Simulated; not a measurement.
# C₂H₈BFO: single points with varied inputs, part 2 of 2

Gaussian basis; the settings change from run to run. The steps go on from the part before.

### 9 rPW86-PBE/def2-SVP

This run has D4 dispersion, high accuracy.

in.yaml reads:

```yaml
crystal:
  periodic: [false, false, false]
  atoms:
    - {symbol: C, position_ang: [-1.427334, 0.056377, -0.531985]}
    - {symbol: B, position_ang: [0.147194, 0.094288, -0.367695]}
    - {symbol: C, position_ang: [0.962803, -1.183841, 0.089426]}
    - {symbol: O, position_ang: [0.311523, 1.177822, 1.162933]}
    - {symbol: F, position_ang: [0.807455, 0.924899, -1.249901]}
    - {symbol: H, position_ang: [-1.932492, -0.395595, 0.325020]}
    - {symbol: H, position_ang: [-1.677540, -0.551252, -1.408366]}
    - {symbol: H, position_ang: [-1.863626, 1.045466, -0.709533]}
    - {symbol: H, position_ang: [0.529828, -1.672290, 0.965727]}
    - {symbol: H, position_ang: [2.016456, -0.968030, 0.297873]}
    - {symbol: H, position_ang: [0.955033, -1.918435, -0.723066]}
    - {symbol: H, position_ang: [1.259309, 1.329216, 1.258138]}
    - {symbol: H, position_ang: [-0.068007, 2.026675, 0.906430]}
basis:
  gaussian: {orbitals: def2-SVP}
hamiltonian: {xc: {name: rPW86-PBE}, dispersion: d4}
accuracy: high
output: {forces: true}
```

On the command line:

```console
$ dft run in.yaml --threads 4 --pin off --events-out ev --progress --plain --max-ram 10444MiB
```

Log:

```text
Functional definition: rPW86-PBE
  name "rPW86-PBE"
  cite "Murray, Lee & Langreth, J. Chem. Theory Comput. 5, 2754 (2009) doi:10.1021/ct900365q"
  cite "Perdew, Burke & Ernzerhof, Phys. Rev. Lett. 77, 3865 (1996) doi:10.1103/PhysRevLett.77.3865"
  parent pbe
  exchange = rpw86_x
  correlation = pbe_c
2705 factors; integrals over basis functions are off by at most 3.5e-9 eV
mean field evaluation 1: about -7639.5208 eV, gradient 8.7e1 eV
mean field evaluation 2: about -7617.2650 eV, gradient 1.3e2 eV
mean field evaluation 4: about -7655.8276 eV, gradient 9.2e0 eV
mean field evaluation 8: about -7655.9813 eV, gradient 2.2e-1 eV
mean field evaluation 16: about -7655.9814 eV, gradient 9.7e-6 eV
mean field -7655.98139420 eV, -281.3521268264 hartree, gradient 5.6e-8 eV, S^2 0.000000; 0 other end points of the search recorded, 0 dependent functions left out
the calculation of the forces begins
reference -7655.98140728 eV, -281.3521273071 hartree; 21, 21 occupied and 89, 89 virtual orbitals, 2705 factors
Total energy: -7656.21602840 eV, -281.3607494740 hartree
Atom 0 at    -1.427334     0.056377    -0.531985 Å, force     0.222192    -0.002543     0.076052 eV/Å
Atom 1 at     0.147194     0.094288    -0.367695 Å, force    -0.118618    -0.140241     0.172519 eV/Å
Atom 2 at     0.962803    -1.183841     0.089426 Å, force    -0.141709     0.186974    -0.018196 eV/Å
Atom 3 at     0.311523     1.177822     1.162933 Å, force    -0.459560    -0.702306     0.336922 eV/Å
Atom 4 at     0.807455     0.924899    -1.249901 Å, force     0.309467     0.380950    -0.427741 eV/Å
Atom 5 at    -1.932492    -0.395595     0.325020 Å, force    -0.248235    -0.207883     0.370885 eV/Å
Atom 6 at    -1.677540    -0.551252    -1.408366 Å, force    -0.109562    -0.267062    -0.381305 eV/Å
Atom 7 at    -1.863626     1.045466    -0.709533 Å, force    -0.202870     0.434303    -0.079714 eV/Å
Atom 8 at     0.529828    -1.672290     0.965727 Å, force    -0.182034    -0.241638     0.388382 eV/Å
Atom 9 at     2.016456    -0.968030     0.297873 Å, force     0.469101     0.085681     0.094690 eV/Å
Atom 10 at     0.955033    -1.918435    -0.723066 Å, force    -0.005337    -0.321495    -0.354239 eV/Å
Atom 11 at     1.259309     1.329216     1.258138 Å, force     0.647782     0.181032     0.020519 eV/Å
Atom 12 at    -0.068007     2.026675     0.906430 Å, force    -0.180617     0.614230    -0.198774 eV/Å
Dipole moment:     0.103704     0.433530     0.475580 e Å
```

It took 8 s on 4 threads of Arm Neoverse V2, shared host; peak memory 0.49 GiB.

Largest force 0.904 eV/Å, dipole 3.13 D.

### 10 RPA/ANO-RCC-VTZP

Set apart from the defaults: charge -1, multiplicity 2, restricted open-shell orbitals, density fitting with def2-universal-jkfit, high accuracy.

in.yaml: that of step 9 with these lines changed.

```diff
@@ -17,5 +17,7 @@
 basis:
-  gaussian: {orbitals: def2-SVP}
-hamiltonian: {xc: {name: rPW86-PBE}, dispersion: d4}
+  gaussian: {orbitals: ANO-RCC-VTZP, fitting: {mean_field: def2-universal-jkfit}}
+total_charge: -1
+magnetization: {spin_polarized: false, initial_magnetization: 1}
+hamiltonian: {xc: {name: HF}}
+correlation: {method: rpa}
 accuracy: high
-output: {forces: true}
```

The command is unchanged.

Log:

```text
Functional definition: HF
  name "HF"
  cite "Fock, Z. Phys. 61, 126 (1930) doi:10.1007/BF01340294"
  parent pbe
  exchange = exact_x
  correlation = 0
523 factors; integrals over basis functions are off by at most 9.1e-1 eV
mean field evaluation 1: about -7607.9593 eV, gradient 3.3e1 eV
mean field evaluation 2: about -7611.2280 eV, gradient 1.2e1 eV
mean field evaluation 4: about -7611.7507 eV, gradient 1.2e0 eV
mean field evaluation 8: about -7611.7613 eV, gradient 6.7e-8 eV
mean field evaluation 16: about -7611.7610 eV, gradient 7.6e-2 eV
mean field evaluation 32: about -7611.7580 eV, gradient 2.1e-1 eV
mean field -7611.76131514 eV, -279.7270688942 hartree, gradient 6.7e-8 eV, S^2 0.750000; 8 other end points of the search recorded, 0 dependent functions left out
mean field evaluation 64: about -7611.7572 eV, gradient 4.3e-1 eV
5 core orbitals not correlated: weight in the atoms' cores, before any rotation towards them, 1.000 or more for the frozen orbitals, at most 0.000 for the correlated occupied ones
reference -7611.76131514 eV, -279.7270688942 hartree; 17, 16 occupied and 240, 241 virtual orbitals, 523 factors
Total energy: -7644.16744697 eV, -280.9179722733 hartree
Relativity: scalar
```

Run time: 16 s. Hardware: 4 threads of Arm Neoverse V2, shared host; peak memory 0.5 GiB.

### 11 The runs in one table

| level | charge | multiplicity | geometry | functions | energy (eV) | time |
| --- | --- | --- | --- | --- | --- | --- |
| SPW92/6-31++G** | 0 | 1 | scaled | 143 | -7583.696 | 0.75 s |
| revPBE0/ANO-RCC-VTZP | 0 | 1 | shaken | 262 | -7643.069 | 11 s |
| B97/6-31++G** | 1 | 2 | relaxed | 143 | -7635.008 | 8 s |
| B97/def2-SVP | -1 | 2 | shaken | 110 | -7635.010 | 4.3 s |
| revPBE/def2-TZVPP | -1 | 2 | relaxed | 267 | -7646.208 | 3.9 s |
| B3LYP5/def2-SVP | 0 | 1 | relaxed | 110 | -7637.263 | 1.4 s |
| HSE06/def2-TZVP | 0 | 1 | relaxed | 203 | -7641.436 | 3.1 s |
| rPW86-PBE/def2-SVP | 0 | 1 | relaxed | 110 | -7656.216 | 8 s |
| RPA/ANO-RCC-VTZP | -1 | 2 | relaxed | 262 | -7644.167 | 16 s |

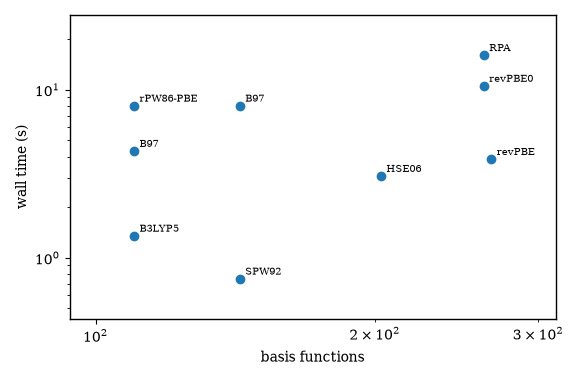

Wall time against the number of basis functions (shared host).

### 12 Summary of results

This closing draws on all 2 parts.

| quantity | value |
| --- | --- |
| runs | 9 |
| quickest | SPW92/6-31++G**, 0.75 s |
| slowest | RPA/ANO-RCC-VTZP, 16 s |
| spread of total energies, same state and geometry | 19.0 eV |
| dipole, same state and geometry | 2.99 to 3.15 D |

What this shows: Run time spans a factor of 21, from SPW92/6-31++G** to RPA/ANO-RCC-VTZP. The jobs differ in tasks and options as well as level. The totals spread over 19 eV; they can't be compared across methods or bases. At the PBE0-D4/def2-TZVP geometry and in the same state, runs without warnings or point charges leave forces up to 0.90 eV/Å (rPW86-PBE/def2-SVP), against 39.8 eV/Å where the atoms were moved. At that geometry and state the dipole changes by 5 % between the lowest and highest value.
